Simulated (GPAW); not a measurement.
# Energy loss in LiCl at growing momentum

LiCl in the cubic space group Fm3̄m, a = 5.130 Å. GPAW computed the loss function with PBE in the random-phase approximation, with local fields, on 12 × 12 × 12 k-points and with Lorentzian lines of 0.30 eV full width. Each curve belongs to one momentum that the fast electron hands over, and is widened by a Gaussian of 0.8 eV, much as a spectrometer would do.

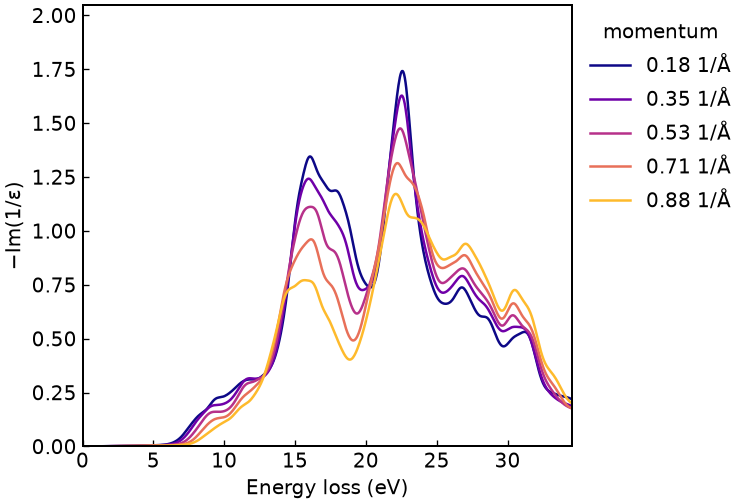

| momentum (1/Å) | highest point (eV) | its height |
| --- | --- | --- |
| 0.18 | 22.6 | 1.74 |
| 0.35 | 22.6 | 1.63 |
| 0.53 | 22.4 | 1.48 |
| 0.71 | 22.2 | 1.31 |
| 0.88 | 22.1 | 1.17 |

The highest point hardly moves, staying within 0.5 eV, while its height goes from 1.74 to 1.17. The momentum points along a body diagonal of the cube.

Small ripples in the curves can come from the mesh. PBE's too small a gap and the missing excitons shift and reshape the losses near the onset.

Measured cost of this study's runs, whether or not they are used above (GPAW, PBE, LiCl, 2 atoms, cutoff 500 eV), all on 1 thread of Arm Neoverse V1, shared host:

| run | k-mesh | local-field cutoff | wall time |
| --- | --- | --- | --- |
| SCF | 8×8×8 | – | 4 s |
| states at fixed density | 12×12×12 | – | 41 s |
| loss spectrum | 12×12×12 | 50 eV | 37 s |

Each time is that of one step. Some steps read the files of earlier runs, which need not all be listed here.
